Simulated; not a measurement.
Run report: Si3S4, single-point calculation

System: Si3S4.
Method: RKS SPW92 (LDA)/def2-TZVP.

The geometry comes from this level: PBE-D4/def2-SVP.

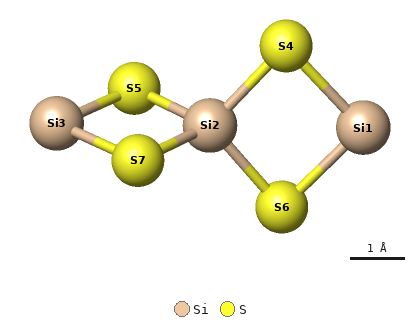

The input geometry (ball-and-stick view, seen at a tilt; atoms are numbered from 1 in the order of the input). Bond lengths as drawn: S–Si 2.15 to 2.21 Å.

### Input
```yaml
crystal:
  periodic: [false, false, false]
  atoms:
    - {symbol: Si, position_ang: [0.720354, 2.768402, 0.067181]}
    - {symbol: Si, position_ang: [0.000341, -0.000106, -0.000117]}
    - {symbol: Si, position_ang: [-0.721318, -2.768131, -0.066918]}
    - {symbol: S, position_ang: [-0.349765, 1.480635, 1.516004]}
    - {symbol: S, position_ang: [-1.779499, -0.944805, -0.744067]}
    - {symbol: S, position_ang: [1.045663, 1.189690, -1.451041]}
    - {symbol: S, position_ang: [1.084225, -1.725685, 0.678957]}
basis:
  gaussian: {orbitals: def2-TZVP, initial_orbitals: start.molden}
hamiltonian: {xc: lda}
scf: {omitted_lower_state_checks: [starts]}
output: {orbitals: {seedname: orbitals}}
```

Launched with:
```bash
dft run in.yaml --threads 4 --pin off --events-out ev --progress --plain --max-ram 4787MiB
```

### The program's output
```
Functional definition: SPW92
  name "SPW92"
  cite "Dirac, Proc. Camb. Phil. Soc. 26, 376 (1930) doi:10.1017/S0305004100016108"
  cite "Slater, Phys. Rev. 81, 385 (1951) doi:10.1103/PhysRev.81.385"
  cite "Perdew & Wang, Phys. Rev. B 45, 13244 (1992) doi:10.1103/PhysRevB.45.13244"
  exchange = slater_x
  correlation = pw_c
these checks for a lower state are left out or cut short: starts
1800 factors; their error is unknown
mean field evaluation 1: about -66739.4817 eV, gradient 3.7e1 eV
mean field evaluation 2: about -66740.0813 eV, gradient 7.9e-1 eV
mean field evaluation 4: about -66740.0627 eV, gradient 5.4e-2 eV
mean field -66740.06274307 eV, -2452.6520677685 hartree, gradient 1.8e-5 eV, S^2 0.000000; 0 other end points of the search recorded, 0 dependent functions left out
reference -66740.06277948 eV, -2452.6520691067 hartree; 53, 53 occupied and 206, 206 virtual orbitals, 1800 factors
Total energy: -66740.06277948 eV, -2452.6520691067 hartree
Checks for a lower state left out: starts
```

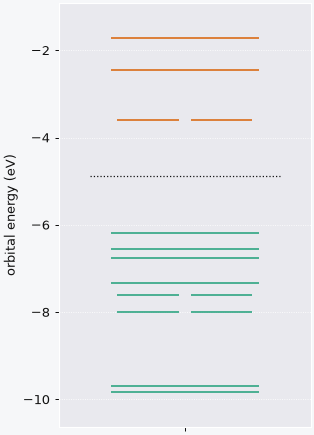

Orbital energies near the frontier; the dotted line parts filled from empty levels, and levels within 0.02 eV of each other stand side by side. Highest filled −6.18 eV, lowest empty −3.60 eV, 2.58 eV apart.

### Summary

- outcome: converged
- total energy: −66740.0628 eV
- SCF solution under orbital rotations: stable
- HOMO: −6.18 eV
- LUMO: −3.60 eV
- hardware: 4 threads of Arm Neoverse V2, 23 GiB of memory available, shared host
- wall time: 1.9 s (CPU time 6.7 s)
- peak memory: 0.49 GiB
